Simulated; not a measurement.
# The two refractive indices of CaMoO₄

Powellite (CaMoO₄), space group I4₁/a (No. 88); a = 5.224 Å and c = 11.428 Å. The run used LDA, for independent particles, on a mesh of 6 × 6 × 6 k-points with the bands interpolated in between.

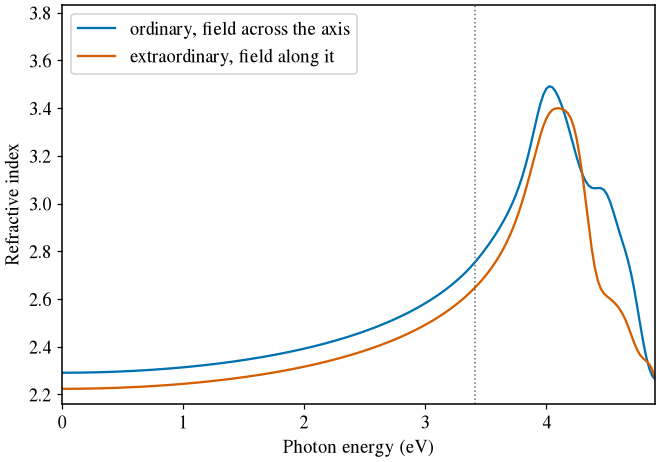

| photon energy (eV) | ordinary | extraordinary | difference |
| --- | --- | --- | --- |
| 0 | 2.291 | 2.224 | −0.067 |
| 1 | 2.314 | 2.244 | −0.070 |
| 2 | 2.392 | 2.316 | −0.076 |
| 3 | 2.582 | 2.492 | −0.090 |

In this calculation the crystal is optically negative below the gap: light polarised along the optic axis sees the lower index, and the difference far below the gap is −0.067. At 3.3 eV, just below the smallest vertical gap of 3.41 eV, it is −0.100. The dotted line marks that gap. The run leaves out local fields, which act differently on the two directions, so the difference may come out otherwise with them.

Excitons, which would raise the index near the gap, are left out. Since LDA tends to underestimate gaps, a measured index is probably lower.

Cost of the run (SCF, optical response and bands, LDA, CaMoO4, 12 atoms, k-mesh 5×5×5, cutoff 420 eV, dense mesh 6×6×6): 54 s of wall time on 4 threads of Intel Xeon Platinum 8488C (Sapphire Rapids), shared host.
